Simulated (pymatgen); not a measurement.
# Neutron powder lines of PrPd₂Si₂

PrPd₂Si₂ in the tetragonal space group I4/mmm; a = 4.220 Å and c = 9.879 Å. The neutron powder pattern was calculated from the crystal structure from 5° to 90° for neutrons of 1.5402 Å (kinematic theory, the nuclei alone scatter, the atoms at rest). Only the 25 strongest lines are included.

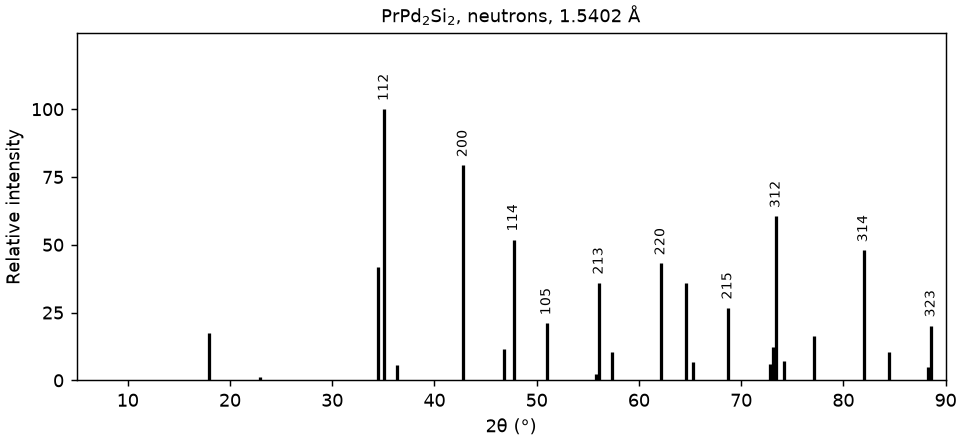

The highest line, (112), stands at 2θ = 35.10° (d = 2.554 Å). The next strongest, (200) at 42.81°, reaches 79 % of it. The lines (002), (004) and (008) are orders of reflection by the same planes, stacked along the long c axis. Towards low angles the pattern ends with (002) at 17.94°, from planes 4.939 Å apart.

Measured cost: 1.4 s on 1 thread of Arm Neoverse V2, shared host (pymatgen, neutron powder pattern, PrSi2Pd2).
